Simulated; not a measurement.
## Si_Sc in Sc2Si2O7 (C2/m), charge 0

Aim: the structure, spin and electronic states of Si_Sc in Sc2Si2O7 (C2/m) with charge 0. The model is a cell of 88 host atoms with 1 Sc taken out and 1 Si put in.

Main program and level: unnamed code; plane-wave PAW DFT, PBEsol; relaxation and single points of a defect supercell.

## 1. Set-up

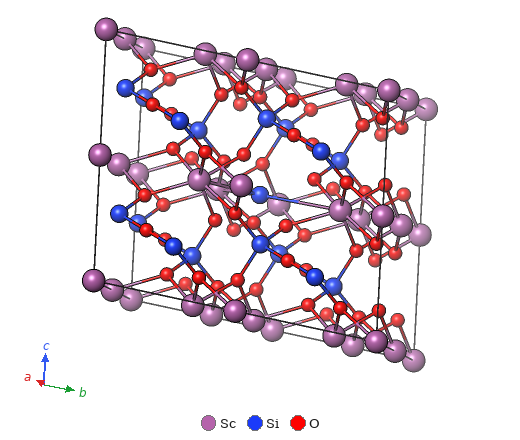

The cell as given, slightly off an axis (scandium purple, silicon blue, oxygen red). Bonds to atoms that aren't drawn are left out. Some periodic images of atoms are drawn too.

The cell holds 88 atoms: 15 Sc, 17 Si and 56 O. Its edges and angles: a = 10.679 Å, b = 10.679 Å, c = 9.390 Å, α = 97.6°, β = 97.6°, γ = 105.3°. It derives from Sc2Si2O7 (space group C2/m). Nearest the centre at fractional (0.655, 0.345, 0.500): Si56 at 0.00 Å, O5 at 2.07 Å, O83 at 2.07 Å, O65 at 2.09 Å, O55 at 2.09 Å, O62 at 2.17 Å, O52 at 2.17 Å, Sc57 at 3.23 Å.

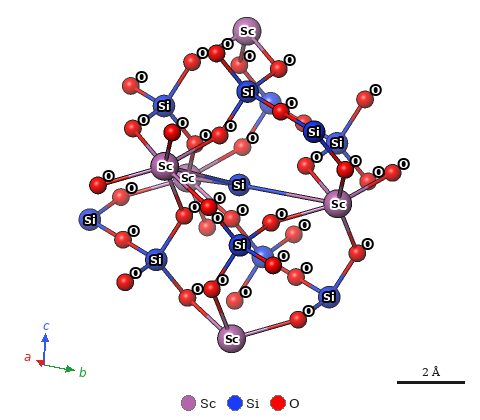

The atoms within 5 Å of the centre.

Structure file:

```xyz
88
Lattice="6.4794 -8.4892 -0.0015 6.4794 8.4892 -0.0015 -2.0569 0.0000 9.1623" Properties=species:S:1:pos:R:3 pbc="T T T"
Sc    3.2397    1.6168   -0.0007
Sc    3.2397   -1.6168   -0.0007
Si    1.0461    0.0000    1.8655
Si    4.4048    0.0000    2.7142
O     4.1369   -1.3483    3.6095
O     1.3140   -1.3483    0.9702
O     1.3140    1.3483    0.9702
O     4.1369    1.3483    3.6095
O    -0.5142    0.0000    2.2906
O     3.6212    0.0000    1.2753
O     1.8298    0.0000    3.3044
Sc    2.2112    1.6168    4.5804
Sc    2.2112   -1.6168    4.5804
Si    0.0176    0.0000    6.4466
Si    3.3764    0.0000    7.2953
O     3.1085   -1.3483    8.1906
O     0.2855   -1.3483    5.5514
O     0.2855    1.3483    5.5514
O     3.1085    1.3483    8.1906
O    -1.5427    0.0000    6.8717
O     2.5927    0.0000    5.8564
O     0.8013    0.0000    7.8855
Sc    6.4794    5.8614   -0.0015
Sc    6.4794    2.6279   -0.0015
Si    4.2858    4.2446    1.8647
Si    7.6445    4.2446    2.7135
O     7.3766    2.8964    3.6087
O     4.5537    2.8964    0.9695
O     4.5537    5.5929    0.9695
O     7.3766    5.5929    3.6087
O     2.7255    4.2446    2.2898
O     6.8609    4.2446    1.2745
O     5.0695    4.2446    3.3036
Sc    5.4509    5.8614    4.5797
Sc    5.4509    2.6279    4.5797
Si    3.2573    4.2446    6.4459
Si    6.6161    4.2446    7.2946
O     6.3482    2.8964    8.1899
O     3.5252    2.8964    5.5506
O     3.5252    5.5929    5.5506
O     6.3482    5.5929    8.1899
O     1.6970    4.2446    6.8710
O     5.8324    4.2446    5.8557
O     4.0410    4.2446    7.8848
Sc    6.4794   -2.6279   -0.0015
Sc    6.4794   -5.8614   -0.0015
Si    4.2858   -4.2446    1.8647
Si    7.6445   -4.2446    2.7135
O     7.3766   -5.5929    3.6087
O     4.5537   -5.5929    0.9695
O     4.5537   -2.8964    0.9695
O     7.3766   -2.8964    3.6087
O     2.7255   -4.2446    2.2898
O     6.8609   -4.2446    1.2745
O     5.0695   -4.2446    3.3036
Si    5.4509   -2.6279    4.5797
Sc    5.4509   -5.8614    4.5797
Si    3.2573   -4.2446    6.4459
Si    6.6161   -4.2446    7.2946
O     6.3482   -5.5929    8.1899
O     3.5252   -5.5929    5.5506
O     3.5252   -2.8964    5.5506
O     6.3482   -2.8964    8.1899
O     1.6970   -4.2446    6.8710
O     5.8324   -4.2446    5.8557
O     4.0410   -4.2446    7.8848
Sc    9.7191    1.6168   -0.0022
Sc    9.7191   -1.6168   -0.0022
Si    7.5255    0.0000    1.8640
Si   10.8842    0.0000    2.7127
O    10.6164   -1.3483    3.6080
O     7.7934   -1.3483    0.9687
O     7.7934    1.3483    0.9687
O    10.6164    1.3483    3.6080
O     5.9652    0.0000    2.2891
O    10.1006    0.0000    1.2738
O     8.3092    0.0000    3.3029
Sc    8.6906    1.6168    4.5789
Sc    8.6906   -1.6168    4.5789
Si    6.4970    0.0000    6.4451
Si    9.8558    0.0000    7.2939
O     9.5879   -1.3483    8.1891
O     6.7649   -1.3483    5.5499
O     6.7649    1.3483    5.5499
O     9.5879    1.3483    8.1891
O     4.9367    0.0000    6.8702
O     9.0721    0.0000    5.8550
O     7.2807    0.0000    7.8841
```

Screening for the image-charge correction: ε∞ = principal values (3.42, 3.63, 3.74), ε0 = principal values (9.15, 10.01, 12.25), computed on the host (DFPT, PBEsol).

The cell's shortest repeat is 9.4 Å.

The run is spin-polarised, with the moment locked to 1 μB.

## 2. Geometry, PBEsol

Random displacements of about 0.05 Å break the site symmetry at the start, so that the relaxation can reach a distorted minimum if there is one. Forces are taken at the zone centre alone. The electron count is odd, so at least one spin is unpaired; this run locks the moment at 1 μB.

The input, q0_M1.relax/input.yaml:

```yaml
crystal:
  lattice:
    - [3.23970323, -4.24461095, -0.00073811]
    - [3.23970323, 4.24461095, -0.00073811]
    - [-1.02847496, 0.0, 4.58114321]
  atoms:
    - { symbol: Sc, position: [0.30955155, 0.69044845, 0.0] }
    - { symbol: Sc, position: [0.69044845, 0.30955155, 0.0] }
    - { symbol: Si, position: [0.22609823, 0.22609823, 0.40727972] }
    - { symbol: Si, position: [0.77390177, 0.77390177, 0.59272028] }
    - { symbol: O, position: [0.92239683, 0.60475754, 0.78813992] }
    - { symbol: O, position: [0.39524246, 0.07760317, 0.21186008] }
    - { symbol: O, position: [0.07760317, 0.39524246, 0.21186008] }
    - { symbol: O, position: [0.60475754, 0.92239683, 0.78813992] }
    - { symbol: O, position: [0.0, 0.0, 0.5] }
    - { symbol: O, position: [0.60309076, 0.60309076, 0.27857104] }
    - { symbol: O, position: [0.39690924, 0.39690924, 0.72142896] }
  supercell: [2, 2, 2]
  defects: [{ substitution: { at: 55, symbol: Si } }]
basis:
  ecutwfc: 420
  xc_grid: 2
hamiltonian:
  xc: pbesol
kpoints:
  mp_grid: { grid: [1, 1, 1] }
magnetization:
  spin_polarized: true
  initial_magnetization: 1
  spin_locking: { lock_magnetization: hard }
scf:
  occupations: { method: fixed }
  max_iter: 100
output:
  forces: true
  charged_corrections:
    epsilon: [[3.73, 0.0, 0.05], [0.0, 3.63, 0.0], [0.05, 0.0, 3.43]]
    static_epsilon: [[12.14, 0.0, -0.56], [0.0, 10.01, 0.0], [-0.56, 0.0, 9.26]]
relax:
  f_tol: 0.02
  max_steps: 80
  random_displacement: { amplitude: 0.05, seed: 3771 }
checkpoint:
  write: "../q0_M1.relax.run"
  compress: false
  write_wavefunctions: true
  write_every: 100000
```

The run is started by

```sh
$ dft run input.yaml --threads 4 --pin off --max-ram 6594MiB --backend cpu --events-out ev --progress --plain --runs-dir out
```

Numbers of over 12 decimals in the logs are rounded to 6 here.

Log:

```text
[... repeated set-up lines and file paths are left out, and long positions are rounded to six places ...]
Engine: dft, aarch64-unknown-linux-gnu
Pseudopotentials: kind: paw
Pseudopotential: Sc, paw, valence charge 11, recommended cutoff 420 eV (normal), Sc.paw
Pseudopotential: Si, paw, valence charge 4, recommended cutoff 420 eV (normal), Si.paw
Pseudopotential: O, paw, valence charge 6, recommended cutoff 420 eV (normal), O.paw
Functional definition: PBEsol
  exchange = pbesol_x
  correlation = pbesol_c
Crystal: 88 atoms, lattice volume = 1007.894 Å³
Basis set: ecut = 420 eV, 19713 PW (Γ), exchange–correlation on 144×144×128 points (8 copies of the dense FFT grid, shifted against one another)
Bands: 373, of which v1, the nominal top of the filled ones, is band 285 counted from 1 (284 counted from 0)
Symmetry: 1 space group operations
k-points: 1
Non-local potential: Sc, projectors of the file, l = 0: 3, l = 1: 2, l = 2: 3, l = 3: 1
Non-local potential: Si, projectors of the file, l = 0: 2, l = 1: 2, l = 2: 2
Non-local potential: O, projectors of the file, l = 0: 2, l = 1: 2, l = 2: 1
PAW form: soft (Blöchl's): semilocal exchange-correlation on the pseudo side does not see the compensation charge
PAW frozen core: Sc, regenerated for the run's functional, and the local potential with it (the file was generated under x = pbe(κ = 0.804, μ = 0.219515), c = pbe(β = 0.066725))
PAW frozen core: Si, regenerated for the run's functional, and the local potential with it (the file was generated under x = pbe(κ = 0.804, μ = 0.219515), c = pbe(β = 0.066725))
PAW frozen core: O, regenerated for the run's functional, and the local potential with it (the file was generated under x = pbe(κ = 0.804, μ = 0.219515), c = pbe(β = 0.066725))
PAW one-centre angular grid: Sc, 590 points (default); XC on 64 Gauss nodes
PAW one-centre angular grid: Si, 110 points (default); XC on 64 Gauss nodes
PAW one-centre angular grid: O, 110 points (default); XC on 64 Gauss nodes
Initial density: superposition of atomic densities (chi_scale 0.1, normalization cell, long waves kept (reshape's long-wave potential 0.32 eV rms))
Starting moments: Σ|m| = 1 μB on 88 of 88 sites
Initial wavefunctions: pseudopotential atomic-orbital guess
Functional: x = pbesol(κ = 0.804, μ = 0.123457), c = pbesol(β = 0.046)
SCF iter   1: F=—  HF=-73810.725749 eV  |F-HF|=—  |Δ(HF+E_count)|=         —  Δρ=4.35e-2 (↑4.35e-2 ↓4.30e-2)  dr2=1.23e2  dr2_m=9.31e-2  M=1.000 μB ∫|m|=1.032 μB  β_m=0.30  ethr=3.10e-3  ⟨swp⟩=4.0  Hψ=2260  notcnv=0  defer=160
preconditioner: auto → Resta (q_TF=auto, 2.480 Å⁻¹)  ε∞=5.6  [insulator: Δε(μ)=0.275 eV  Ē_g=11.536 eV  n_scr=258 (ndim 8)  ℏωp=24.8 eV  f_vac=0.000  ε∞_Penn≈5.6]
spin=Collinear: Resta preconditioning applied to the charge; magnetization (m = ρ↑ − ρ↓) channel mixes plain (no charge-response kernel on spin).
SCF iter   2: F=—  HF=-73789.235493 eV  |F-HF|=—  |Δ(HF+E_count)|=    2.15e1  Δρ=2.79e-2 (↑2.79e-2 ↓2.75e-2)  dr2=5.43e1  dr2_m=3.43e-2  M=1.000 μB ∫|m|=1.027 μB  β_m=0.55  ethr=3.10e-3  ⟨swp⟩=2.5  Hψ=1115  notcnv=0  defer=173
SCF iter   3: F=—  HF=-73776.563393 eV  |F-HF|=—  |Δ(HF+E_count)|=    1.27e1  Δρ=1.11e-2 (↑1.11e-2 ↓8.29e-3)  dr2=3.70e0  dr2_m=1.70e-1  M=1.000 μB ∫|m|=1.215 μB  β_m=0.59  ethr=3.10e-3  ⟨swp⟩=3.5  Hψ=1621  notcnv=0  defer=171
SCF iter   4: F=—  HF=-73776.183403 eV  |F-HF|=—  |Δ(HF+E_count)|=   3.80e-1  Δρ=5.10e-3 (↑5.10e-3 ↓4.18e-3)  dr2=9.30e-1  dr2_m=3.55e-2  M=1.000 μB ∫|m|=1.087 μB  β_m=0.79  ethr=6.51e-4  ⟨swp⟩=3.0  Hψ=1315  notcnv=0  defer=173
SCF iter   5: F=—  HF=-73776.187185 eV  |F-HF|=—  |Δ(HF+E_count)|=   3.78e-3  Δρ=2.05e-3 (↑2.04e-3 ↓2.05e-3)  dr2=1.66e-1  dr2_m=5.63e-4  M=1.000 μB ∫|m|=1.053 μB  β_m=0.75  ethr=1.63e-4  ⟨swp⟩=4.5  Hψ=939  notcnv=0  defer=173
SCF iter   6: F=—  HF=-73776.174220 eV  |F-HF|=—  |Δ(HF+E_count)|=   1.30e-2  Δρ=8.39e-4 (↑8.39e-4 ↓8.08e-4)  dr2=2.94e-2  dr2_m=3.77e-4  M=1.000 μB ∫|m|=1.053 μB  β_m=0.79  ethr=2.92e-5  ⟨swp⟩=2.5  Hψ=1215  notcnv=0  defer=173
SCF iter   7: F=—  HF=-73776.180569 eV  |F-HF|=—  |Δ(HF+E_count)|=   6.35e-3  Δρ=2.86e-4 (↑2.86e-4 ↓2.72e-4)  dr2=3.86e-3  dr2_m=2.95e-5  M=1.000 μB ∫|m|=1.051 μB  β_m=0.84  ethr=5.17e-6  ⟨swp⟩=3.0  Hψ=1027  notcnv=0  defer=173
SCF iter   8: F=—  HF=-73776.184237 eV  |F-HF|=—  |Δ(HF+E_count)|=   3.67e-3  Δρ=1.32e-4 (↑1.32e-4 ↓1.27e-4)  dr2=5.96e-4  dr2_m=4.04e-6  M=1.000 μB ∫|m|=1.050 μB  β_m=0.76  ethr=6.79e-7  ⟨swp⟩=2.0  Hψ=1281  notcnv=0  defer=173
SCF iter   9: F=—  HF=-73776.184315 eV  |F-HF|=—  |Δ(HF+E_count)|=   7.77e-5  Δρ=3.55e-5 (↑3.26e-5 ↓3.55e-5)  dr2=4.03e-5  dr2_m=8.54e-7  M=1.000 μB ∫|m|=1.050 μB  β_m=0.85  ethr=1.05e-7  ⟨swp⟩=2.0  Hψ=1149  notcnv=0  defer=173
SCF iter  10: F=—  HF=-73776.184348 eV  |F-HF|=—  |Δ(HF+E_count)|=   3.33e-5  Δρ=2.36e-5 (↑2.34e-5 ↓2.36e-5)  dr2=1.63e-5  dr2_m=7.97e-8  M=1.000 μB ∫|m|=1.049 μB  β_m=0.74  ethr=1.76e-9  ⟨swp⟩=4.0  Hψ=2156  notcnv=0
SCF iter  11: F=-73776.184348 eV  HF=-73776.184348 eV  |F-HF|=2.35e-7  |Δ(HF+E_count)|=   4.91e-7  Δρ=4.04e-6 (↑4.02e-6 ↓4.04e-6)  dr2=6.93e-7  dr2_m=8.22e-9  M=1.000 μB ∫|m|=1.049 μB  ethr=1.76e-9  ⟨swp⟩=3.5  Hψ=1773  notcnv=0
SCF 1 converged in 11 iterations: F = -73776.184348 eV  dr2 = 6.93e-7
  greatest PAW one-centre occupation: 0.998 electrons in one spin orbital (limit 2), on the Sc atom at site 67 (counted from 0), in its partial waves of l = 0
relax step   1: F+E_penalty+E_count = -73776.18434793 eV  Δ(F+E_penalty+E_count) = +0.000e0 eV  max|allowed force component| = 3.732e0 eV/Å  Δτ_max = 0.0000 Å  (11 SCF iters, dr2 threshold 1.00e-5 eV, accepted)
[... the SCF cycles and remarks between the steps are left out from here to the last step ...]
relax step   2: F+E_penalty+E_count = -73777.97876670 eV  Δ(F+E_penalty+E_count) = -1.794e0 eV  max|allowed force component| = 2.447e0 eV/Å  Δτ_max = 0.0869 Å  (6 SCF iters, dr2 threshold 1.00e-4 eV, accepted)
relax step   3: F+E_penalty+E_count = -73778.93451343 eV  Δ(F+E_penalty+E_count) = -9.557e-1 eV  max|allowed force component| = 4.297e-1 eV/Å  Δτ_max = 0.1686 Å  (7 SCF iters, dr2 threshold 1.00e-4 eV, accepted)
relax step   4: F+E_penalty+E_count = -73778.98690393 eV  Δ(F+E_penalty+E_count) = -5.239e-2 eV  max|allowed force component| = 5.127e-1 eV/Å  Δτ_max = 0.2000 Å  (8 SCF iters, dr2 threshold 1.15e-5 eV, accepted)
relax step   5: F+E_penalty+E_count = -73779.02035879 eV  Δ(F+E_penalty+E_count) = -3.345e-2 eV  max|allowed force component| = 7.385e-1 eV/Å  Δτ_max = 0.2000 Å  (8 SCF iters, dr2 threshold 1.64e-5 eV, accepted)
relax step   6: F+E_penalty+E_count = -73779.08842295 eV  Δ(F+E_penalty+E_count) = -6.806e-2 eV  max|allowed force component| = 2.912e-1 eV/Å  Δτ_max = 0.1486 Å  (6 SCF iters, dr2 threshold 1.00e-4 eV, accepted)
relax step   7: F+E_penalty+E_count = -73779.16280163 eV  Δ(F+E_penalty+E_count) = -7.438e-2 eV  max|allowed force component| = 1.559e-1 eV/Å  Δτ_max = 0.2000 Å  (8 SCF iters, dr2 threshold 1.32e-5 eV, accepted)
relax step   8: F+E_penalty+E_count = -73779.19459490 eV  Δ(F+E_penalty+E_count) = -3.179e-2 eV  max|allowed force component| = 1.563e-1 eV/Å  Δτ_max = 0.1420 Å  (7 SCF iters, dr2 threshold 3.78e-6 eV, accepted)
relax step   9: F+E_penalty+E_count = -73779.20224028 eV  Δ(F+E_penalty+E_count) = -7.645e-3 eV  max|allowed force component| = 2.912e-2 eV/Å  Δτ_max = 0.0461 Å  (6 SCF iters, dr2 threshold 7.01e-6 eV, accepted)
SCF iter   1: F=—  HF=-73779.201632 eV  |F-HF|=—  |Δ(HF+E_count)|=         —  Δρ=2.91e-4 (↑2.87e-4 ↓2.91e-4)  dr2=2.10e-3  dr2_m=8.83e-6  M=1.000 μB ∫|m|=1.046 μB  β_m=0.30  ethr=3.40e-6  ⟨swp⟩=5.0  Hψ=1727  notcnv=0  defer=173
SCF iter   2: F=—  HF=-73779.201371 eV  |F-HF|=—  |Δ(HF+E_count)|=   2.61e-4  Δρ=2.09e-4 (↑2.07e-4 ↓2.09e-4)  dr2=1.09e-3  dr2_m=5.01e-6  M=1.000 μB ∫|m|=1.046 μB  β_m=0.65  ethr=3.68e-7  ⟨swp⟩=1.0  Hψ=762  notcnv=0  defer=167
SCF iter   3: F=—  HF=-73779.201131 eV  |F-HF|=—  |Δ(HF+E_count)|=   2.41e-4  Δρ=4.69e-5 (↑4.69e-5 ↓4.64e-5)  dr2=7.42e-5  dr2_m=7.91e-8  M=1.000 μB ∫|m|=1.046 μB  β_m=0.60  ethr=1.91e-7  ⟨swp⟩=2.0  Hψ=1024  notcnv=0  defer=159
SCF iter   4: F=—  HF=-73779.203012 eV  |F-HF|=—  |Δ(HF+E_count)|=   1.88e-3  Δρ=1.23e-5 (↑1.22e-5 ↓1.23e-5)  dr2=4.80e-6  dr2_m=1.84e-8  M=1.000 μB ∫|m|=1.046 μB  β_m=0.72  ethr=1.30e-8  ⟨swp⟩=2.0  Hψ=1025  notcnv=0  defer=159
SCF iter   5: F=—  HF=-73779.203014 eV  |F-HF|=—  |Δ(HF+E_count)|=   1.67e-6  Δρ=4.73e-6 (↑4.72e-6 ↓4.73e-6)  dr2=7.46e-7  dr2_m=1.73e-9  M=1.000 μB ∫|m|=1.046 μB  β_m=0.78  ethr=8.44e-10  ⟨swp⟩=2.0  Hψ=927  notcnv=0  defer=159
SCF iter   6: F=—  HF=-73779.203014 eV  |F-HF|=—  |Δ(HF+E_count)|=   3.09e-7  Δρ=2.00e-6 (↑2.00e-6 ↓1.99e-6)  dr2=1.37e-7  dr2_m=2.34e-10  M=1.000 μB ∫|m|=1.046 μB  β_m=0.74  ethr=1.31e-10  ⟨swp⟩=2.0  Hψ=1042  notcnv=0  defer=159
SCF iter   7: F=-73779.203014 eV  HF=-73779.203014 eV  |F-HF|=7.01e-9  |Δ(HF+E_count)|=   1.80e-8  Δρ=5.95e-7 (↑5.95e-7 ↓5.84e-7)  dr2=1.44e-8  dr2_m=7.33e-11  M=1.000 μB ∫|m|=1.046 μB  ethr=1.76e-11  ⟨swp⟩=4.0  Hψ=1772  notcnv=0
SCF 10 converged in 7 iterations: F = -73779.203014 eV  dr2 = 1.44e-8
relax step  10: F+E_penalty+E_count = -73779.20301386 eV  Δ(F+E_penalty+E_count) = -7.736e-4 eV  max|allowed force component| = 1.319e-2 eV/Å  Δτ_max = 0.0168 Å  (7 SCF iters, accepted)
NSCF: frozen V_eff on 1 k-points
the band table was solved once a step of the walk had ended and its energy, with any forces and stress, was formed, with the checks that follow a solve (3169 applications of the Hamiltonian). They found nothing against the state; [...]
SCF converged after 7 iterations
Stability checked in part: among states of this total moment the steps that led to this state did not find it unstable. No probe was made; neither looks for a lower state of another moment (fixed_total_moment; see scf.lower_state_search)
Magnetization: 1.0000 μB (285.0000 up, 284.0000 down)
Absolute magnetization: 1.0477 μB (∫|ρ↑−ρ↓|, with the PAW one-centre terms)
Spin contamination: 0.0022 ħ² per cell (⟨S²⟩ above its minimum at these occupations)
Per-site moments (μB) at R_I (Å): [(0.00206118, 0.857368), (9.253973765055952e-5, 0.854847), (7.616376108175621e-5, 0.665022), [... 85 left out ...]
Free energy (F): -73779.203014 eV
Harris-Foulkes:  -73779.203014 eV  (|F-HF|=7.01e-9)
Internal energy: -73779.203014 eV  (E = F + TS)
E sigma→0 (E₀):  -73779.203014 eV
Fermi energy:    8.996618 (↑ 8.996618, ↓ 6.124738) eV
--- Per-component energies (eV) ---
  E_band       = -3148.547139
  E_kinetic    = 14620.050222
  E_local      = -35583.816276  (includes V_loc(G=0)·N_el)
  E_nonlocal   = 4300.727554
  E_hartree    = 12669.105323
  E_xc         = -6622.592557
  E_vxc        = -8044.191284  (∫ρ·V_xc dr)
  E_paw        = -31002.643246  (= ΣΔE_a)
  E_vpaw       = -3779.670384  (= ΣTr[D̂ρ^β])
  E_aug_tail   = 0.141250  (compensation charges beyond the density's cutoff)
  E_ewald      = -32164.623312
  E_core_change = 4.448030  (= ΣΔE_core)
  E_smearing   = -0.000000  (= −TS)
  E_closure    = -0.000000  (closes the sum)
  Σ components = -73779.203014   (vs F -73779.203014, Δ=0.00e0)
--- Forces (eV/Å), atoms counted from 1 ---
  atom   1  Sc     0.00553754    -0.00400834    -0.00064420
  atom   2  Sc     0.00229431     0.00256457    -0.00015328
  [... 2 atoms left out ...]
  atom   5  O     -0.00180665     0.00093875     0.00016300
  [... 42 atoms left out ...]
  atom  48  Si    -0.00664252    -0.01167063    -0.00379766
  [... 3 atoms left out ...]
  atom  52  O      0.01089134     0.01051199     0.01068719
  [... 2 atoms left out ...]
  atom  55  O     -0.00006753    -0.00183448    -0.00625952
  atom  56  Si     0.01033598    -0.00306289     0.00362077
  atom  57  Sc     0.00032481     0.00244645    -0.00027193
  atom  58  Si    -0.00871158    -0.00254553     0.00398320
  [... 3 atoms left out ...]
  atom  62  O     -0.00586464     0.00248534     0.00146516
  [... 2 atoms left out ...]
  atom  65  O      0.00321587    -0.00111647     0.00344626
  [... 17 atoms left out ...]
  atom  83  O      0.00426422     0.00106972     0.00138413
  [... 5 atoms left out ...]
  max |Σ_I F_I| component: 4.99e-6 eV/Å
--- Band table (eV) ---
  k-point 0 ↑: bands = ["-41.3069", "-41.2409", "-41.2396", "-41.2171", [... 365 left out ...] "14.8249", "14.9431", "15.0344", "15.1262"]
  k-point 0 ↓: bands = ["-41.3005", "-41.2382", "-41.2233", "-41.2136", [... 365 left out ...] "14.8757", "15.0028", "15.0769", "15.2139"]
--- Relaxed structure (10 steps of the walk, 10 accepted, 0 SCFs on fresh bases) ---
  F+E_penalty+E_count = -73779.20301386 eV   max|allowed force component| = 1.319e-2 eV/Å
  atoms:
    - { symbol: Sc, position: [0.155054, 0.348417, 0.002350] }
    - { symbol: Sc, position: [0.343062, 0.154386, -0.001660] }
    [... 2 atoms left out ...]
    - { symbol: O, position: [0.466599, 0.290698, 0.393720] }
    [... 42 atoms left out ...]
    - { symbol: Si, position: [0.898245, 0.389937, 0.291136] }
    [... 3 atoms left out ...]
    - { symbol: O, position: [0.833391, 0.484647, 0.382831] }
    [... 2 atoms left out ...]
    - { symbol: O, position: [0.684547, 0.204488, 0.371654] }
    - { symbol: Si, position: [0.633315, 0.306592, 0.499293] }
    - { symbol: Sc, position: [0.847504, 0.155623, 0.500918] }
    - { symbol: Si, position: [0.614760, 0.112256, 0.704767] }
    [... 3 atoms left out ...]
    - { symbol: O, position: [0.542695, 0.196377, 0.596436] }
    [... 2 atoms left out ...]
    - { symbol: O, position: [0.789126, 0.299463, 0.632483] }
    [... 17 atoms left out ...]
    - { symbol: O, position: [0.709948, 0.548750, 0.615846] }
    [... 5 atoms left out ...]
```

It took 2.4 min on 4 threads of Arm Neoverse V2, shared host; peak memory 2.4 GiB; 9.5 min of CPU time.

(Continued in part 2 of 2.)

[Logs are printed without paths, hosts, clocks, repeated set-up lines and the standing remarks that a program may print on its own settings, such as how far it seeks lower states.]

[Hosts, paths, dates, database ids (printed as entryN), source tags and the programs' standing remarks are cut or masked in the printed files.]

[A defect's name tells the site on which it was built; relaxed atoms can leave that site.]

[For some hosts the program warned that the k-mesh of the response run may be too coarse for force constants and the static dielectric constant; such warnings are not shown here.]
